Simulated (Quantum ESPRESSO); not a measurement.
# Infrared spectrum of NaI from first principles

NaI in the cubic space group Fm3̄m; a = 6.263 Å. Zone-centre modes computed with LDA in Quantum ESPRESSO, at the computed lattice constants. Each line is drawn with a width of 4 cm⁻¹, chosen for the plot; the lines are those of transverse modes, and the longitudinal ones of polar modes lie higher.

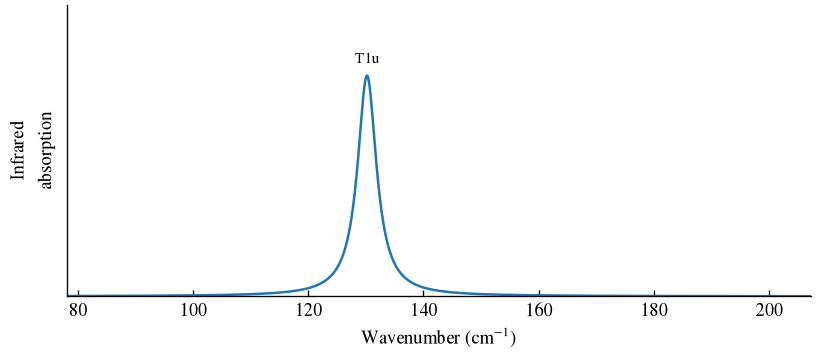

With two atoms in the primitive cell there are 3 optical modes. The two transverse ones lie at 130.2 cm⁻¹; the longitudinal one is lifted by its electric field.

Wall times in the study that this comes from, which may hold more runs than are used here (LDA, NaI, 2 atoms, k-mesh 6×6×6, cutoff 88 Ry), on shared hosts:

| program | run | hardware | wall time |
| --- | --- | --- | --- |
| Quantum ESPRESSO's pw.x | SCF | 2 MPI ranks of AMD EPYC 9R45 (Zen 5) | 4.5 s |
| Quantum ESPRESSO's ph.x | phonons by linear response | 2 MPI ranks of AMD EPYC 9R45 (Zen 5) | 3 min |
| Quantum ESPRESSO's dynmat.x | zone-centre modes, IR and Raman | 1 thread of AMD EPYC 9R45 (Zen 5) | 0.62 s |

Each time is that of one step. Some steps read the files of earlier runs, which need not all be listed here.

[This study's Quantum ESPRESSO runs used a patched development version (8.0dev).]
